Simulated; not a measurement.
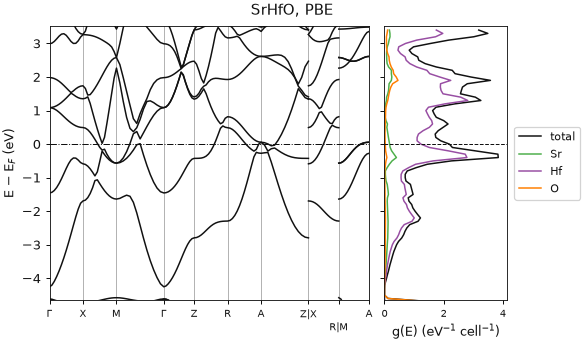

What does this figure show?

Band structure and density of states of SrHfO, space group P4/mmm (No. 123), 3 atoms in the cell. Method: DFT PBE, scalar-relativistic, plane waves, PAW, no spin polarisation, 12×12×12 k mesh, 420 eV cutoff, Gaussian smearing of 0.1 eV. Energies are counted from the Fermi level. The partial curves are projected on Löwdin-orthogonalised atomic shells.

A metal: bands cross the Fermi level along this path. The last band that the electron count would fill rises to 0.56 eV above the Fermi level between X and R, leaving holes there, and the next band dips to 0.57 eV below it at M, holding electrons: an overlap of 1.13 eV. At R the nearest levels lie 2.29 eV below and 0.49 eV above the Fermi level. The density of states at the Fermi level isn't well fixed here: it changes fast, and within 0.3 eV it runs from 1.7 to 3.8 per eV and cell.

The structure is an invented one, so it need not be a known or stable phase. Spin-orbit coupling is left out, which matters for Hf.

Cost: the PBE single point behind this (3 atoms in its input) took 63 s of wall time on one thread of Intel Xeon at 2.7 GHz, with a peak memory of 0.63 GiB. The host was shared, so the time is rough. The program was a development build.
